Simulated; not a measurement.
# C (Fd-3m): Ta_C, q = −1, part 2 of 2

How does the lattice of C (Fd-3m) respond to Ta_C at charge −1, and which states lie at the filling edge? The model is a cell of 128 host atoms with 1 C taken out and 1 Ta put in.

Plane-wave PAW DFT, PBEsol; relaxation and single points of a defect supercell at fixed charge in a uniform background.

So far: Starting point; Geometry, PBEsol.

**3. Single point**

Level of this step: plane-wave PAW DFT, PBEsol; single point of a charged defect supercell on the structure relaxed with PBEsol; PAW set soft_1.

The relaxed structure is kept and the sampling changed to a 2×2×2 shifted mesh. This run also reports how far each state near the gap is spread, and the spin density at the nuclei.

The sampling is now a 2×2×2 shifted mesh.

qm1_M2.point/input.yaml reads:

```yaml
crystal:
  checkpoint: "../qm1_M2.relax.run"
  host: checkpoint
total_charge: -1
basis:
  ecutwfc: 420
  xc_grid: 2
hamiltonian:
  xc: pbesol
  pseudopotentials: { kind: paw, paw: { folder: soft_1 }, xc_functional: pbe }
kpoints:
  mp_grid: { grid: [2, 2, 2], shift: [0.5, 0.5, 0.5] }
magnetization:
  spin_polarized: true
  initial_magnetization: 2
  spin_locking: { lock_magnetization: hard }
scf:
  occupations: { method: fermi_dirac, width: 0.01 }
  max_iter: 100
output:
  forces: true
  eigenvalues: true
  charged_corrections:
    epsilon: 5.87
    static_epsilon: 5.87
    defect_position: [0.5, 0.5, 0.5]
  eigenstates: { localisation: true }
  populations: true
  efg: {}
  band_densities: [{ bands: [v1, v1] }, { bands: [c1, c1] }]
  write_density: true
  write_potential: true
  volumetric_format: npy
checkpoint:
  read: "../qm1_M2.relax.run"
  write: "../qm1_M2.point.run"
  compress: false
  write_wavefunctions: false
  write_every: 100000
```

Command:

```bash
dft run input.yaml --threads 4 --pin off --max-ram 7536MiB --backend cpu --events-out ev --progress --plain --runs-dir out
```

Numbers of over 12 decimals in the logs are rounded to 6 here.

The program printed:

```text
[...]
Warning: the atoms were moved onto the symmetric positions of the space group found under crystal.symmetry.tolerance 1.0e-5 (fractional; [...]
Warning: checkpoint.read: the run can stay near the saved state's solution: 109 site(s) moved relative to the saved geometry (max |Δs| = 6.245e-6 fractional); [...]
crystal.checkpoint: the structure is that of <dir>, a `relax` run, at its step 7: its result, under pbesol at a charge of -1 e; 128 atoms read, 0 with a starting moment; crystal.structure_sha256 for this input is
Ta: output.efg is read without spin–orbit coupling, which moves field gradients at and beside such atoms by some per cent and up to a factor of two; PAW files take it under magnetization.noncollinear and magnetization.spin_orbit
[...]
Crystal: 128 atoms, lattice volume = 718.100 Å³
Basis set: ecut = 420 eV, 14163 PW (Γ), exchange–correlation on 144×144×144 points (8 copies of the dense FFT grid, shifted against one another)
Bands: 390, of which v1, the nominal top of the filled ones, is band 261 counted from 1 (260 counted from 0)
Symmetry: 2 space group operations
[...]
k-points: 3 of 8 (time reversal used)
[...]
Starting moments: Σ|m| = 2 μB on 128 of 128 sites; this step starts from the density that it was given
[...]
SCF iter   6: F=-41103.094993 eV  HF=-41103.094993 eV  |F-HF|=2.28e-8  |Δ(HF+E_count)|=   1.27e-7  Δρ=1.59e-6 (↑1.53e-6 ↓1.59e-6)  dr2=5.37e-8  dr2_m=1.20e-9  M=2.000 μB ∫|m|=2.130 μB  ethr=1.92e-11  ⟨swp⟩=14.5  Hψ=15566  notcnv=0
SCF 1 converged in 6 iterations: F = -41103.094993 eV  dr2 = 5.37e-8
[...]
SCF converged after 6 iterations
Stability checked in part: among states of this total moment the steps that led to this state did not find it unstable. No probe was made; neither looks for a lower state of another moment (fixed_total_moment; see scf.lower_state_search)
Magnetization: 2.0000 μB (262.0000 up, 260.0000 down)
Absolute magnetization: 2.1324 μB (∫|ρ↑−ρ↓|, with the PAW one-centre terms)
[...]
Per-site moments (μB) at R_I (Å): [(4.490882608280226e-5, 0.634450), (4.91752775503454e-5, 0.634107), (0.000317363, 0.633974), [... 125 left out ...]
Free energy (F): -41103.094993 eV
[...]
Internal energy: -41103.094993 eV  (E = F + TS)
E sigma→0 (E₀):  -41103.094993 eV
Fermi energy:    17.662734 (↑ 17.802578, ↓ 16.188280) eV
[...]
--- Forces (eV/Å), atoms counted from 1 ---
  atom   1  C      0.03061125     0.03024286     0.03024286
  atom   2  C     -0.03021596    -0.03001000    -0.03001000
  [... 51 atoms left out ...]
  atom  54  C     -0.13227320     0.00359666     0.00359666
  atom  55  C      0.21622789    -0.11923617    -0.07930930
  [... 5 atoms left out ...]
  atom  61  C      0.21622789    -0.07930930    -0.11923617
  [... 16 atoms left out ...]
  atom  78  C      0.00289403    -0.13256888     0.00002990
  atom  79  C     -0.11946763     0.21442561    -0.07878099
  [... 4 atoms left out ...]
  atom  84  C      0.00289403     0.00002990    -0.13256888
  atom  85  Ta     0.08245544     0.08590286     0.08590286
  atom  86  C     -0.08519310    -0.08632731    -0.08632731
  [... 22 atoms left out ...]
  atom 109  C     -0.07882523     0.21420878    -0.11860987
  [... 5 atoms left out ...]
  atom 115  C     -0.07882523    -0.11860987     0.21420878
  [... 13 atoms left out ...]
  max |Σ_I F_I| component: 9.08e-5 eV/Å
--- PAW observables at the nuclei: V_zz in 10²¹ V/m², potentials from the cell's mean, atoms counted from 1 ---
  [... 106 lines on atoms farther from the defect left out ...]
  atom  54  C  V_zz =    -5.545380   η = 0.0053   by run symmetry: allowed
            electrostatic potential = -422.185400 V   contact ρ = 859.671978 e/Å³   contact ρ_s (e/Å³): all electrons -0.104567, valence -0.124836
  atom  55  C  V_zz =    -0.813311   η = 0.1133   by run symmetry: allowed
[...]
atom  61  C  V_zz =    -0.813311   η = 0.1133   by run symmetry: allowed
[...]
atom  78  C  V_zz =    -5.543203   η = 0.0054   by run symmetry: allowed
[...]
atom  79  C  V_zz =    -0.813187   η = 0.1141   by run symmetry: allowed
[...]
atom  84  C  V_zz =    -5.543203   η = 0.0054   by run symmetry: allowed
[...]
atom  85  Ta V_zz =    +0.405939   η = 0.0607   by run symmetry: allowed
[...]
atom  86  C  V_zz =    -5.451368   η = 0.0002   by run symmetry: allowed
[...]
atom 109  C  V_zz =    -0.813432   η = 0.1137   by run symmetry: allowed
[...]
atom 115  C  V_zz =    -0.813432   η = 0.1137   by run symmetry: allowed
[...]
--- Charged-cell corrections in eV (Makov–Payne, q = -1.000 e, ε = 5.870) ---
[...]
E_corr1          = +0.395605  (monopole, q²α_M/2εL)
[...]
--- Band table (eV; the first three rows and the last of 6) ---
[...]
[... further k-points left out ...]
--- Löwdin populations: 128 sites ---
  site symbol       q [e]    m [muB]
     0      C      3.9923     0.0002
     1      C      3.9928     0.0002
  [... 51 atoms left out ...]
    53      C      4.1668    -0.0216
    54      C      3.9941     0.0272
  [... 5 atoms left out ...]
    60      C      3.9941     0.0272
  [... 16 atoms left out ...]
    77      C      4.1669    -0.0216
    78      C      3.9941     0.0272
  [... 4 atoms left out ...]
    83      C      4.1669    -0.0216
    84     Ta     12.5009     1.4692
    85      C      4.1675    -0.0233
  [... 22 atoms left out ...]
   108      C      3.9941     0.0272
  [... 5 atoms left out ...]
   114      C      3.9941     0.0272
  [... 13 atoms left out ...]
  spilling = 0.003384 (of n_electrons = 522.000000)
--- Band densities, each state counted as filled ---
  window                                       electrons  max residual (eV)  cut levels
  bands: [v1, v1]                    1.000000 + 1.000000             1.3e-4           2
  bands: [c1, c1]                    1.000000 + 1.000000             1.3e-4           2
```

Run time: 3.5 min. Hardware: 4 threads of Arm Neoverse V1, shared host; peak memory 5.4 GiB; 14 min of CPU time.

In the SCF lines HF is the Harris–Foulkes energy and dr2 the Hartree energy of the density residual, in eV; the loop may stop once dr2 is under the threshold and the program's other checks hold. Hψ counts applications of the Hamiltonian.

Under PBEsol at a 2×2×2 shifted mesh the largest force component on this structure is 0.22 eV/Å, so it isn't at rest in these settings.

From eigenstates.tsv, first k-point; energies on the run's zero. The participation number counts the atoms that a state is spread over, of 128; bands count from 0.

```tsv
spin	band	energy (eV)	occupation	participation	largest share on	share
down	254	13.422	1.00	103.0	C78	0.03
down	255	13.422	1.00	104.1	C54	0.04
down	256	13.423	1.00	13.7	C54	0.14
down	257	14.202	1.00	7.1	C86	0.33
down	258	14.302	1.00	11.0	Ta85	0.17
down	259	14.303	1.00	11.0	C54	0.22
down	260	17.940	0.00	12.3	Ta85	0.27
down	261	17.940	0.00	12.3	Ta85	0.27
down	262	18.368	0.00	118.4	C53	0.01
down	263	18.368	0.00	118.4	Ta85	0.01
down	264	18.415	0.00	112.7	C43	0.02
up	256	13.401	1.00	94.6	C54	0.05
up	257	14.062	1.00	7.6	C86	0.31
up	258	14.168	1.00	12.2	Ta85	0.17
up	259	14.169	1.00	12.2	C54	0.20
up	260	17.110	1.00	5.0	Ta85	0.44
up	261	17.111	1.00	5.0	Ta85	0.44
up	262	18.334	0.00	114.7	Ta85	0.02
up	263	18.334	0.00	114.8	Ta85	0.02
up	264	18.396	0.00	111.9	C44	0.02
up	265	18.438	0.00	121.3	C2	0.01
up	266	18.438	0.00	109.3	Ta85	0.02
```

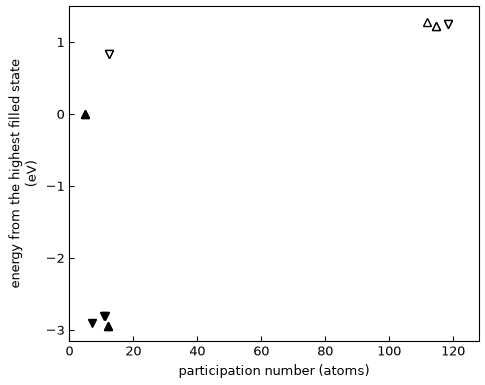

States next to the filling edge at the first k-point: energy against spread. Filled marks are occupied, open marks empty; triangles up and down are the spins.

Under PBEsol at the first k-point of a 2×2×2 shifted mesh, the highest filled state is spin up, spread over 5 of 128 atoms, and the lowest empty one, 0.83 eV above it, is spin down, spread over 12 of 128 atoms.

Valence electrons by atom (Löwdin), nearest atoms first, with the excess over far atoms of the same element, which can also hold differences between inequivalent host sites (the log counts sites from 0):

```tsv
atom	distance from the centre (Å)	electrons	excess
Ta85	0.01	12.501	-
C86	1.88	4.167	0.175
C78	1.88	4.167	0.174
C54	1.89	4.167	0.174
C84	1.89	4.167	0.174
C79	2.57	3.994	0.001
C109	2.57	3.994	0.001
C55	2.57	3.994	0.001
```

The largest moments in the atoms' spheres: Ta85 0.45, C77 0.02, C83 0.02, C53 0.02, C93 0.01, C87 0.01 μB.

Contact couplings A = (2/3) μ0 ge μB gN μN ρs / (2S h), for each element's most abundant magnetic isotope:

```tsv
atom	isotope	distance from the centre (Å)	contact spin density (e/Å³)	A (MHz)
Ta85	181Ta	0.01	-2.14	-85.9
C87	13C	2.58	0.415	34.6
C93	13C	2.58	0.415	34.6
C117	13C	2.58	0.415	34.5
C77	13C	2.57	0.413	34.4
C83	13C	2.58	0.413	34.4
C53	13C	2.58	0.413	34.4
C79	13C	2.57	0.396	33.0
C91	13C	2.57	0.396	33.0
C109	13C	2.57	0.396	33.0
```

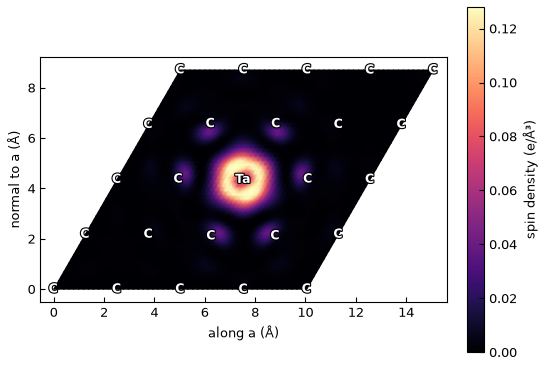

Spin density in the ac plane at fractional y = 0.500, through the centre, with atoms of C and Ta within 0.45 Å of it.

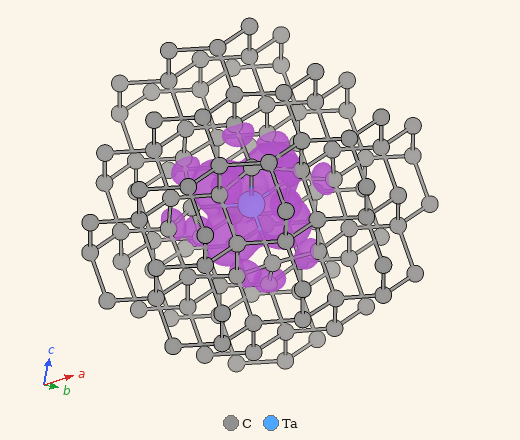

Surface of spin density = 0.018 e/Å³, which holds about 70 % of the integral of its size. Atoms within 5.5 Å of the centre are drawn.

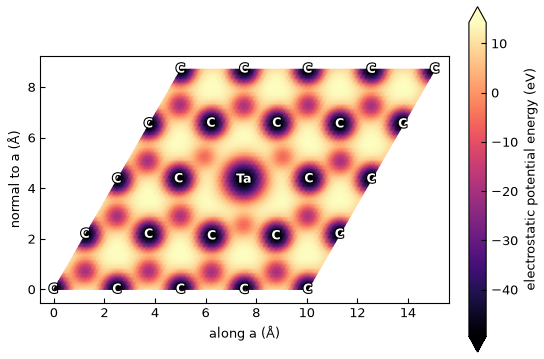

Electrostatic potential energy in the ac plane at fractional y = 0.500, through the centre, with atoms of C and Ta within 0.45 Å of it. With pseudopotentials it is smooth inside the atoms' cores, unlike the true potential.

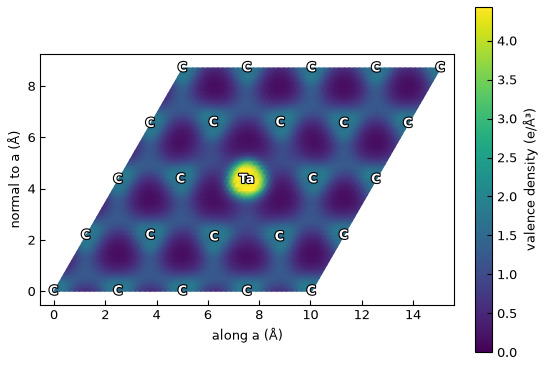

Valence density in the ac plane at fractional y = 0.500, through the centre, with atoms of C and Ta within 0.45 Å of it. It is the smooth field of the valence electrons, not physical close to the nuclei.

From the caveats of place-levels on the PBEsol run of this state at a 2×2×2 shifted mesh, each cut to its opening words:

- charge −1 (2 μB): how wide its charge is, is not read beside other atoms or cores, and a band state would take no correction
- charge −1 (2 μB): its alignment with the host at atomic sites is doubtful: the mean over the far sites moves by +0.0664 eV from their farther parts to their nearer, more than [...]

**4. What came out**

* charge: −1
* total moment: 2.00 μB, locked in the input
* energy gained in the first finished relaxation of this state as set up: 22.69 eV, from the randomly displaced start
* largest displacement from the ideal sites: 0.35 Å
* neighbours of Ta85: C 1.88, C 1.88, C 1.88, C 1.89, C 2.57, C 2.57, C 2.57, C 2.57, C 2.57, C 2.57, C 2.57, C 2.57, C 2.57, C 2.58 Å
* correction by place-levels, image charge and alignment (PBEsol): -0.03 eV
* move of Ta85 off its site: 0.01 Å
* highest filled state at the first k-point: spin up, spread over 5 of 128 atoms
* lowest empty state at the first k-point: 0.83 eV above it, spin down, spread over 12 of 128 atoms

In words: At charge −1 the cell relaxes by 22.69 eV from its start (a figure that depends in part on that start) in its first finished relaxation; after the last one (PBEsol) atoms stand up to 0.35 Å from the ideal sites; at the first k-point the highest filled state is spread over 5 of 128 atoms and the lowest empty one lies 0.83 eV above it. place-levels (PBEsol) holds charge −1 at 2 μB (lowest) and 0 μB (0.23 eV over the lowest), and puts (0/−1) at 3.38 eV above the valence top, with a gap of 4.02 eV. The energy fell by 22.689 eV from the randomly displaced start; against the sites as typed, C54 ends farthest off, by 0.35 Å, once the mean shift is taken out. Against a neutral run at the same places, place-levels reads the difference in charge as narrow (1.00 Å where it is widest against the cell, wide from 1.42 Å); the carrier so read can be that of either run. Keep in mind: PBEsol makes the gap too small and tends to spread out bound carriers; spin–orbit coupling, which can matter with heavy atoms, is left out; force components of up to 0.22 eV/Å remain in a run at the final settings.

[Logs are printed without paths, hosts, clocks, repeated set-up lines and the standing remarks that a program may print on its own settings, such as how far it seeks lower states.]

[Hosts, paths, dates, database ids (printed as entryN), source tags and the programs' standing remarks are cut or masked in the printed files.]

[A defect's name tells the site on which it was built; relaxed atoms can leave that site.]

[For some hosts the program warned that the k-mesh of the response run may be too coarse for force constants and the static dielectric constant; such warnings are not shown here.]
